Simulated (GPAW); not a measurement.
## Electronic structure of TaN in real space

```
CELL_PARAMETERS angstrom
2.93800 0.00000 0.00000
-1.46900 2.54438 0.00000
0.00000 0.00000 2.88300
ATOMIC_POSITIONS crystal
Ta 0.00000 0.00000 0.50000
N 0.66667 0.33333 0.00000
```

Space group P-6m2; computed pressure about 8 GPa in this cell.

The calculation used Kohn-Sham DFT of a periodic cell, RPBE, GPAW PAW data sets (gpaw-data 1.2.1) in GPAW.

In a PAW calculation such maps are meaningful between the atoms, not at the nuclei.

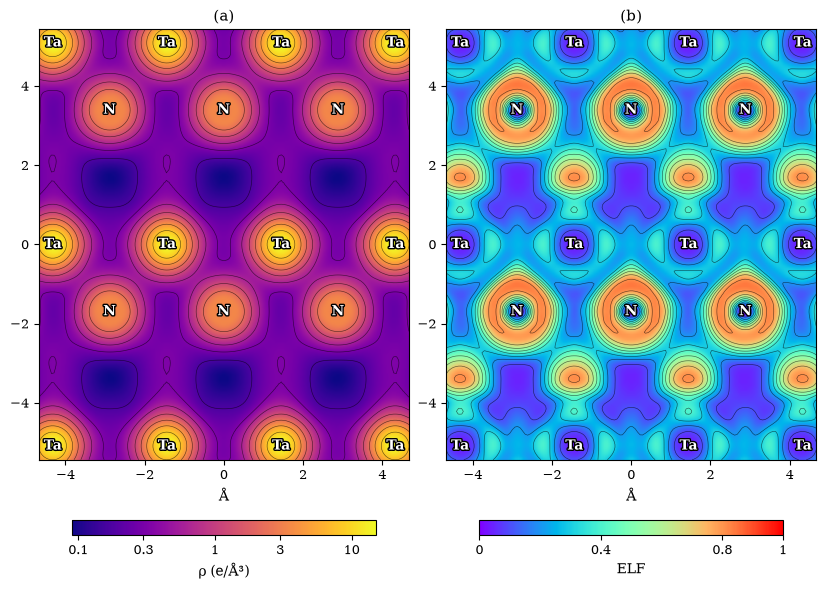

Figure 1. (a) valence electron density; (b) ELF on the (110) plane of the conventional cell.

Question: What does the map show?

Answer: The plane passes through Ta and N nuclei. Ta–N (2.23 Å): ρ at the midpoint is about 0.54 e/Å³; the ELF peaks at about 0.80 in the valence shell of N, 0.6 Å from its nucleus, and is about 0.25 at the midpoint: no localised pair shows between them. Ta–Ta (2.88 Å): ρ at the midpoint is about 0.3 e/Å³; the ELF is about 0.25 at the midpoint (no localised pair shows between them). Between the atoms the lowest density in this plane is 0.09 e/Å³. The ELF has a maximum of about 0.80 in the space between the atoms, on no atom or two-centre bond.

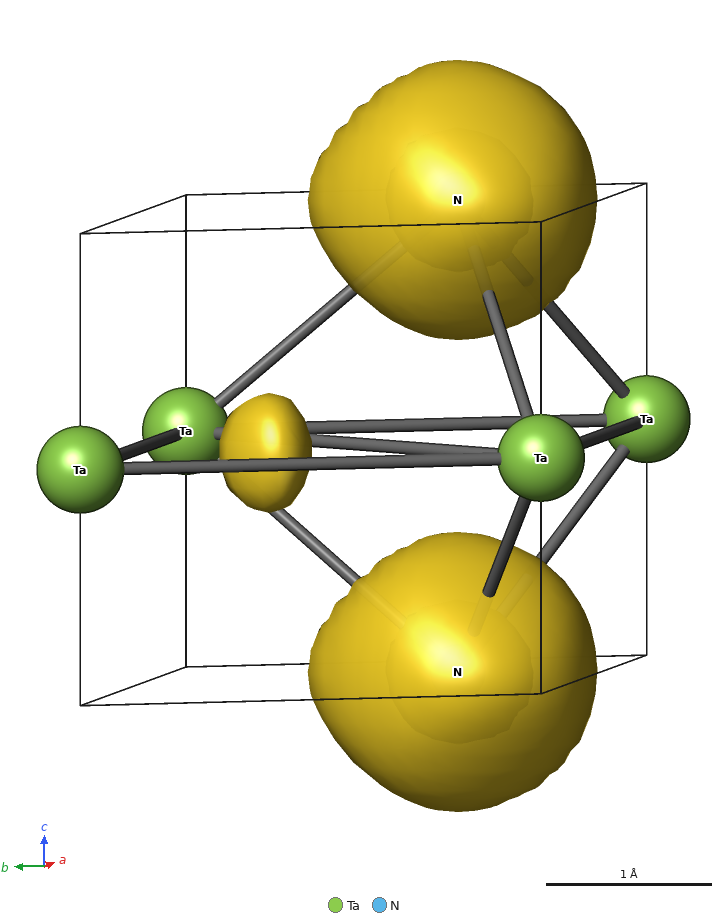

Figure 2. Isosurface of the ELF at 0.7 (yellow), seen at an oblique angle. Only the valence region is drawn (cores and ρ < 0.01 e/Å³ removed). Sticks mark near contacts.

Question: Identify the bonds, lone pairs and shells in this picture.

Answer: The surface consists of one region wrapped around N (its valence shell) and one pocket between the atoms, centred on no nucleus (multi-centre or interstitial), counted in one cell of 2 atoms. Regions shared between cells count once.

Timing: the GPAW run behind this (2 atoms in its input) took 12 s of wall time on one thread of Arm Neoverse V1. The host was shared, so the time is rough.
